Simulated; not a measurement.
# LiNbO₂: single-point calculation

The run: single-point calculation of LiNbO₂ (P1, 8 atoms in the cell). Method and program: DFT r2SCAN, scalar-relativistic, plane waves, PAW, no spin polarisation.

The structure derives from an entry of the Crystallography Open Database. It belongs to a series of runs on one base structure; here: all atoms moved at random (sigma 0.1 A a component), cell strained at random (sigma 0.01). Figures and captions count atoms from 1; the log counts them from 0 in places.

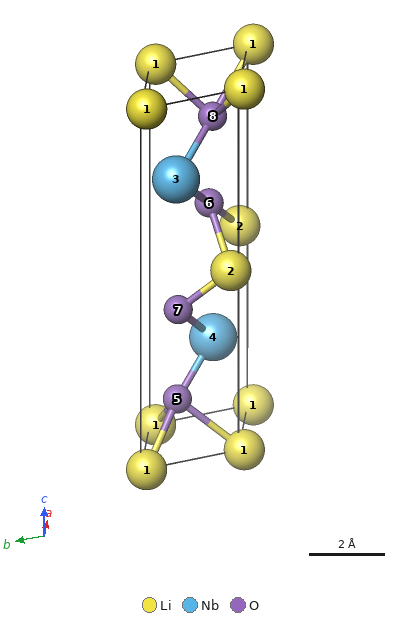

Figure 1. The structure as given in the input (ball-and-stick view of the cell of the calculation, seen at an oblique angle; atoms are numbered from 1 in the order of the input). An atom can appear more than once, as a periodic image.

**Input file**
```yaml
crystal:
  lattice:
    - [2.940524389, 0.0089808899, 0.0050575325]
    - [-1.4624845156, 2.507480061, -0.0158658813]
    - [0.0181091182, -0.0551429357, 10.5976957243]
  atoms:
    - { symbol: Li, position: [-0.0097287086, -0.0609295954, -0.0009369939] }
    - { symbol: Li, position: [0.0368445912, 0.0817564985, 0.4980387279] }
    - { symbol: Nb, position: [0.2958321459, 0.6664034601, 0.7508193335] }
    - { symbol: Nb, position: [0.612461714, 0.3149448159, 0.2545564848] }
    - { symbol: O, position: [0.3436165974, 0.6568965698, 0.1356527776] }
    - { symbol: O, position: [0.7016743392, 0.36468724, 0.6188322163] }
    - { symbol: O, position: [0.3076810255, 0.6449876967, 0.3871411675] }
    - { symbol: O, position: [0.7116182955, 0.3312533142, 0.8558962863] }
basis:
  ecutwfc: 500
kpoints:
  mp_grid: { grid: [12, 12, 4] }
hamiltonian:
  xc: r2scan
scf:
  occupations: { method: gaussian, width: 0.05 }
output:
  forces: true
  stress: true
  eigenvalues: true
  write_density: true
  write_potential: true
  elf: true
  volumetric_format: npy
```

Hardware: 2 threads of Arm Neoverse V2, 24 GiB of memory available, shared host.

Launch command:
```bash
dft run input.yaml --threads 2 --pin off --max-ram 5120MiB --backend cpu --events-out ev --progress --plain --runs-dir out
```

**Output**
```
Engine: dft, aarch64-unknown-linux-gnu
Pseudopotentials: kind: paw
Pseudopotential: Li, paw, valence charge 3, recommended cutoff 500 eV (meta_gga), Li.paw
Pseudopotential: Nb, paw, valence charge 13, recommended cutoff 500 eV (meta_gga), Nb.paw
Pseudopotential: O, paw, valence charge 6, recommended cutoff 500 eV (meta_gga), O.paw
Functional definition: r2SCAN
  parameter k0 = 0.174
  parameter k1 = 0.065
  parameter a1 = 4.9479
  exchange = r2scan_x(k0 = k0, k1 = k1, a1 = a1)
  correlation = r2scan_c
Crystal: 8 atoms, lattice volume = 78.277 Å³
Basis set: ecut = 500 eV, 1981 PW (Γ), exchange–correlation on 96×96×320 points (64 copies of the dense FFT grid, shifted against one another)
Bands: 36, of which v1, the nominal top of the filled ones, is band 28 counted from 1 (27 counted from 0)
Symmetry: 1 space group operations
Space group: P1 (ITA 1), of the structure as read, at distance tolerance 4.3e-5 Å
k-points: 292 of 576 (time reversal used)
Non-local potential: Li, projectors of the file, l = 0: 3, l = 1: 2, l = 2: 1
Non-local potential: Nb, projectors of the file, l = 0: 3, l = 1: 2, l = 2: 2, l = 3: 1
Non-local potential: O, projectors of the file, l = 0: 2, l = 1: 2, l = 2: 1
PAW form: soft (Blöchl's): semilocal exchange-correlation on the pseudo side does not see the compensation charge
PAW frozen core: Nb, regenerated for the run's functional (the file was generated under x = pbe(κ = 0.804, μ = 0.2195149727645171), c = pbe(β = 0.06672455060314922))
PAW frozen core: O, regenerated for the run's functional (the file was generated under x = pbe(κ = 0.804, μ = 0.2195149727645171), c = pbe(β = 0.06672455060314922))
PAW one-centre angular grid: Li, 302 points (default); XC on 327 of its mesh's 2665 points in the sphere
PAW one-centre angular grid: Nb, 590 points (default); XC on 160 Gauss nodes
PAW one-centre angular grid: O, 302 points (default); XC on 160 Gauss nodes
Initial density: superposition of atomic densities (neutral atoms: chi_scale 0, normalization atom), corrected by the library's trained network
Initial wavefunctions: pseudopotential atomic-orbital guess
Functional: x = r2scan, c = r2scan; τ floored in thin density (d = 2e-4 eV/Å³)
SCF iter   1: F=—  HF=-11820.575575 eV  |F-HF|=—  |Δ(HF+E_count)|=         —  Δρ=1.65e-2  dr2=2.85e-1  dr2_τ=3.84e-1  ethr=1.77e-3  ⟨swp⟩=6.7  Hψ=44156  notcnv=0
preconditioner: auto → Resta (q_TF=auto, 2.580 Å⁻¹)  ε∞=5.1  [insulator: Δε(μ)=1.070 eV  Ē_g=12.470 eV  σ=0.050 eV  W_gap=1.00  n_scr=26 (ndim 8)  ℏωp=25.2 eV  f_vac=0.000  D(μ)=0.00/eV (n_scr^D=0)  ε∞_Penn≈5.1]
SCF iter   2: F=—  HF=-11820.747990 eV  |F-HF|=—  |Δ(HF+E_count)|=   1.72e-1  Δρ=8.58e-3  dr2=4.27e-2  dr2_τ=7.94e-3  ethr=5.09e-4  ⟨swp⟩=2.4  Hψ=20384  notcnv=0  defer=442
SCF iter   3: F=—  HF=-11820.747978 eV  |F-HF|=—  |Δ(HF+E_count)|=   1.18e-5  Δρ=3.39e-3  dr2=1.31e-2  dr2_τ=7.33e-4  ethr=7.63e-5  ⟨swp⟩=2.4  Hψ=15374  notcnv=0  defer=442
SCF iter   4: F=—  HF=-11820.746852 eV  |F-HF|=—  |Δ(HF+E_count)|=   1.13e-3  Δρ=1.13e-3  dr2=2.20e-3  dr2_τ=1.38e-4  ethr=2.33e-5  ⟨swp⟩=2.2  Hψ=14946  notcnv=0  defer=442
SCF iter   5: F=—  HF=-11820.746439 eV  |F-HF|=—  |Δ(HF+E_count)|=   4.13e-4  Δρ=6.12e-4  dr2=5.39e-4  dr2_τ=3.65e-5  ethr=3.92e-6  ⟨swp⟩=2.6  Hψ=18011  notcnv=0  defer=375
SCF iter   6: F=—  HF=-11820.746306 eV  |F-HF|=—  |Δ(HF+E_count)|=   1.33e-4  Δρ=2.43e-4  dr2=5.71e-5  dr2_τ=4.74e-6  ethr=9.63e-7  ⟨swp⟩=2.0  Hψ=14783  notcnv=0  defer=375
SCF iter   7: F=—  HF=-11820.746300 eV  |F-HF|=—  |Δ(HF+E_count)|=   5.06e-6  Δρ=1.15e-4  dr2=1.01e-5  dr2_τ=1.14e-6  ethr=1.02e-7  ⟨swp⟩=2.0  Hψ=17650  notcnv=0  defer=375
SCF iter   8: F=—  HF=-11820.746300 eV  |F-HF|=—  |Δ(HF+E_count)|=   8.19e-7  Δρ=4.13e-5  dr2=1.14e-6  dr2_τ=1.48e-7  ethr=1.81e-8  ⟨swp⟩=2.0  Hψ=15146  notcnv=0  defer=375
SCF iter   9: F=—  HF=-11820.746300 eV  |F-HF|=—  |Δ(HF+E_count)|=   2.53e-8  Δρ=1.39e-5  dr2=1.63e-7  dr2_τ=1.28e-8  ethr=2.03e-9  ⟨swp⟩=2.0  Hψ=15079  notcnv=0  defer=375
SCF iter  10: F=-11820.746300 eV  HF=-11820.746300 eV  |F-HF|=2.61e-9  |Δ(HF+E_count)|=   6.37e-9  Δρ=3.28e-6  dr2=7.70e-9  dr2_τ=5.62e-10  ethr=1.79e-10  ⟨swp⟩=13.7  Hψ=62439  notcnv=0
SCF 1 converged in 10 iterations: F = -11820.746300 eV  dr2 = 7.70e-9
  greatest PAW one-centre occupation: 1.000 electrons in one spin orbital (limit 2), on the Nb atom at site 2 (counted from 0), in its partial waves of l = 0
```

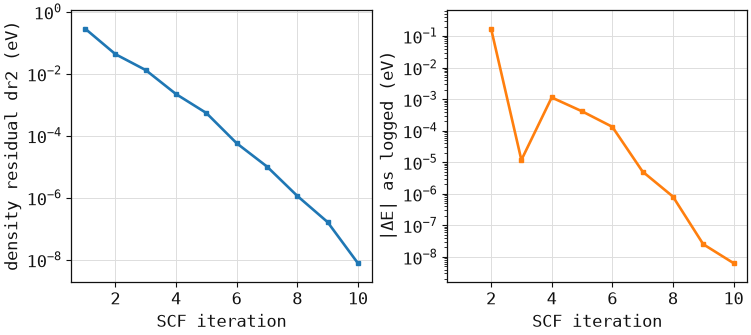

Figure 2. Convergence of the self-consistent field: density residual dr2 and size of the energy change against the SCF iteration. The residual falls at every step.

```
SCF converged after 10 iterations
Free energy (F): -11820.746300 eV
Harris-Foulkes:  -11820.746300 eV  (|F-HF|=2.61e-9)
Internal energy: -11820.746300 eV  (E = F + TS)
E sigma→0 (E₀):  -11820.746300 eV
Fermi energy:    13.837991 eV
--- Per-component energies (eV) ---
  E_band       = -395.816660
  E_kinetic    = 1550.370605
  E_local      = -3484.852770  (includes V_loc(G=0)·N_el)
  E_nonlocal   = 358.780579
  E_hartree    = 1225.030004
  E_xc         = -660.019663
  E_vxc        = -933.800705  (∫ρ·V_xc dr)
  E_paw        = -6863.444128  (= ΣΔE_a)
  E_vpaw       = -394.892908  (= ΣTr[D̂ρ^β])
  E_aug_tail   = 0.003793  (compensation charges beyond the density's cutoff)
  E_vtau       = 58.515394  (kinetic-family band-sum trace: ∫τ·v_τ [+ j·A + Jᵃ·Aᵃ] dr)
  E_ewald      = -3946.102095
  E_core_change = -0.512625  (= ΣΔE_core)
  E_smearing   = -0.000000  (= −TS)
  E_closure    = -0.000000  (closes the sum)
  Σ components = -11820.746300   (vs F -11820.746300, Δ=0.00e0)
--- Forces (eV/Å), atoms counted from 1 ---
  atom   1  Li    -0.06426008     0.04326856     0.05685332
  atom   2  Li     0.02137898    -0.51758692     0.71036504
  atom   3  Nb     4.40142013     0.90772556    -6.79293490
  atom   4  Nb     2.16856680     0.08660680     3.08329496
  atom   5  O     -1.58475817    -0.23838976    -2.24993373
  atom   6  O     -1.05321439    -0.51733088     1.07500455
  atom   7  O     -0.49114410     0.57964150    -2.19836630
  atom   8  O     -3.39800317    -0.34396116     6.31569845
  max |Σ_I F_I| component: 2.63e-5 eV/Å
--- Stress (GPa, compression-positive) ---
        4.082982       2.575314      -3.004958
        2.575307       8.636098       0.992403
       -3.004948       0.992405       7.444730
  P = ⅓ Tr σ = 6.7213 GPa (67.213 kbar)
--- Band table (eV; the first three rows and the last of 292) ---
  k-point 0: bands = ["-44.9159", "-44.1141", "-35.6775", "-33.3367", "-20.5763", "-19.9477", "-19.6651", "-19.6264", "-18.9887", "-18.7944", "-8.8248", "-8.6024", "-7.3761", "-6.5559", "4.5224", "5.2747", "6.4545", "6.8559", "7.0059", "7.1523", "7.7393", "8.3909", "8.8755", "9.0609", "9.4017", "9.8569", "12.4366", "13.5503", "14.0963", "14.6500", "14.7368", "15.4544", "15.9159", "16.1634", "16.3679", "16.9562"]
  k-point 1: bands = ["-44.9159", "-44.1141", "-35.6775", "-33.3367", "-20.5764", "-19.9477", "-19.6651", "-19.6264", "-18.9887", "-18.7944", "-8.8200", "-8.6091", "-7.3721", "-6.5581", "4.5900", "5.1572", "6.4575", "6.8583", "7.0099", "7.1561", "7.8751", "8.3916", "8.8698", "9.0455", "9.2936", "9.8549", "12.4754", "13.5470", "14.0959", "14.6617", "14.7272", "15.4545", "15.9172", "16.1623", "16.3745", "16.9535"]
  k-point 2: bands = ["-44.9159", "-44.1141", "-35.6775", "-33.3367", "-20.5764", "-19.9477", "-19.6651", "-19.6264", "-18.9887", "-18.7944", "-8.8149", "-8.6161", "-7.3682", "-6.5603", "4.6963", "5.0050", "6.4598", "6.8600", "7.0129", "7.1590", "8.0378", "8.3930", "8.8513", "9.0067", "9.1938", "9.8534", "12.5133", "13.5436", "14.0956", "14.6792", "14.7119", "15.4546", "15.9184", "16.1613", "16.3816", "16.9502"]
  k-point 291: bands = ["-44.7216", "-43.9179", "-35.6570", "-33.3108", "-21.0896", "-20.2561", "-20.1540", "-19.9123", "-19.5511", "-19.2391", "-8.2854", "-8.0463", "-7.2176", "-6.4448", "4.8419", "4.9277", "5.5619", "6.1644", "6.2100", "6.3916", "6.9797", "7.0292", "8.0570", "8.5559", "9.0196", "9.3383", "11.2672", "13.5745", "16.0346", "16.3055", "16.4786", "16.9901", "17.0783", "17.5332", "17.9862", "19.2612"]
```

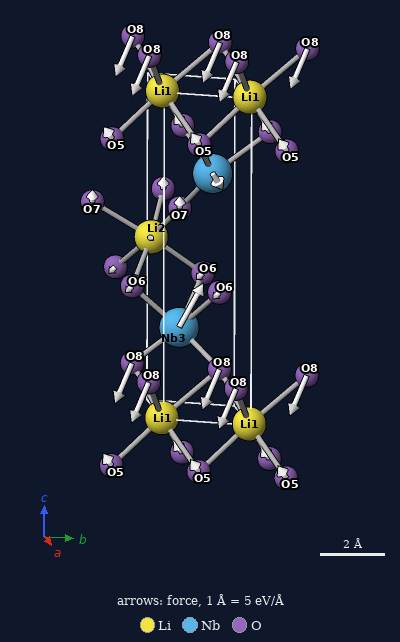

Figure 3. Forces on the atoms as white arrows (ball-and-stick view of the cell of the calculation, set on other vectors, seen slightly off an axis; bonded neighbours outside the cell are drawn too; atoms are numbered from 1 in the order of the input); the smallest are left out. The largest act on Nb3 (8.14 eV/Å); O8 (7.18 eV/Å); Nb4 (3.77 eV/Å); O5 (2.76 eV/Å). The geometry is not a stationary point of this energy.

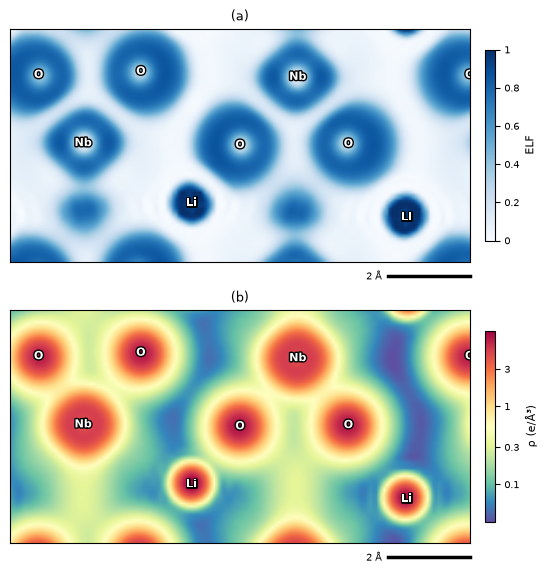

Figure 4. (a) electron localisation function; (b) valence pseudo-density on the (11̄0) plane of the conventional cell. Atoms in the plane: Li, Nb and O. Li–O (1.85 Å): the density is about 0.45 e/Å³ at the midpoint; the ELF is about 0.55 at the midpoint. Nb–O (2.01 Å): ρ at the midpoint is about 0.8 e/Å³; the ELF peaks at about 0.80 in the valence shell of O, 0.6 Å from its nucleus, and drops to about 0.20 between the two atoms. Nb–O (2.07 Å): ρ at the midpoint is about 0.7 e/Å³; the ELF peaks at about 0.80 in the valence shell of O, 0.6 Å from its nucleus, and drops to about 0.20 between the two atoms. Away from the nuclei the density in this plane falls to 0.03 e/Å³ at its lowest. The strong features right at Li and Nb lie inside the PAW spheres (semicore, d or f shells) and say nothing about bonding. The fields are those of the smooth PAW valence density.

**Results in brief**

| quantity | value |
| --- | --- |
| outcome | converged |
| space group (tolerance 0.01 Å) | P1 (1) |
| electrons treated | 56 |
| free energy | −11820.7463 eV |
| Fermi energy | 13.838 eV |
| gap on the k-point mesh | 0.51 eV |
| pressure | 6.72 GPa |
| largest force (length of the vector) | 8.145 eV/Å |
| wall time | 89 s (CPU time 2.9 min) |
| peak memory | 1.1 GiB |
